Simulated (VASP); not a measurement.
# Where the states of SrZn₂Ge₂ lie

SrZn₂Ge₂ (space group I4/mmm, No. 139), with a = 4.337 Å and c = 10.509 Å. Calculated in VASP with the PBEsol functional (10 × 10 × 10 k-points). Zero is the Fermi level.

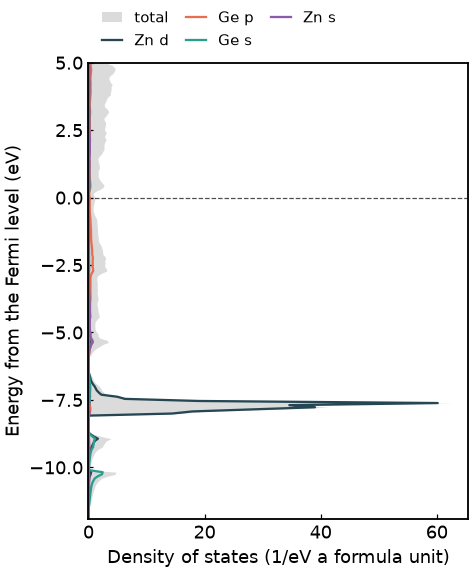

The density of states at the Fermi level is 1.2 per eV and formula unit. The filled states reach without a break from zero down to about −5.8 eV and hold 10 electrons a formula unit. The next group, from −8.0 to −6.5 eV, holds 20 electrons: almost all Zn d. PBEsol puts such filled d levels too high, by one to three eV. The next group, from −11.4 to −8.8 eV, holds 4 electrons: mainly Ge s (about 40 %). The run's other 28 electrons a formula unit lie deeper. The curves by orbital and the shares of the total count only what lies inside spheres round the atoms; the rest lies between them. Spin–orbit coupling isn't included. Whether SrZn₂Ge₂ takes this structure at room conditions isn't tested here.

Cost of the run (VASP, SCF and DOS, PBEsol, SrZn2Ge2, 5 atoms, k-mesh 10×10×10, cutoff 410 eV): 61 s of wall time on 4 MPI ranks of AMD EPYC 9R45 (Zen 5), shared host.
